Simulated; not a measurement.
# Phonons of LuAs

LuAs in the cubic space group Fm3̄m, with a = 5.608 Å. The plot shows phonons computed with PBEsol by linear response on a 4 × 4 × 4 mesh of wavevectors (a plane-wave cutoff of 1252 eV and 8 × 8 × 8 k-points). Acoustic and optical branches have colours of their own.

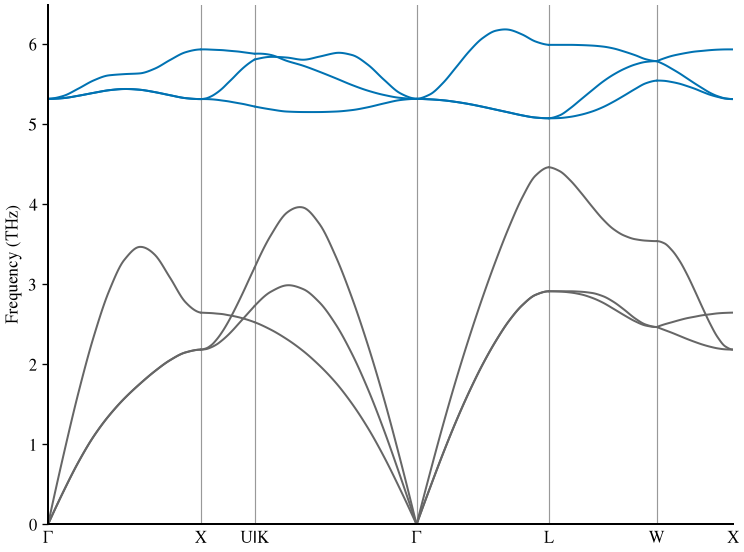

Between 4.46 and 5.08 THz there are no modes; this gap parts the acoustic from the optical branches on these lines. The slopes of the acoustic branches next to Γ give speeds of sound towards X of 2.3 km/s for the two transverse waves and 4.8 km/s for the longitudinal one. The zero-point energy comes to 25.7 meV per atom.

| point | frequencies (THz) |
| --- | --- |
| Γ | 0.00 (3×), 5.32 (3×) |
| X | 2.19 (2×), 2.65, 5.32 (2×), 5.94 |
| U, K | 2.53, 2.73, 3.21, 5.22, 5.81, 5.88 |
| L | 2.91 (2×), 4.46, 5.08 (2×), 5.99 |
| W | 2.47 (2×), 3.54, 5.55, 5.79 (2×) |

Cost of the run (DFPT phonons, PBEsol, LuAs, 2 atoms, k-mesh 8×8×8, cutoff 1251.7 eV, q-mesh 4×4×4): 2.5 min of wall time on 16 threads of Arm Neoverse V1, shared host.
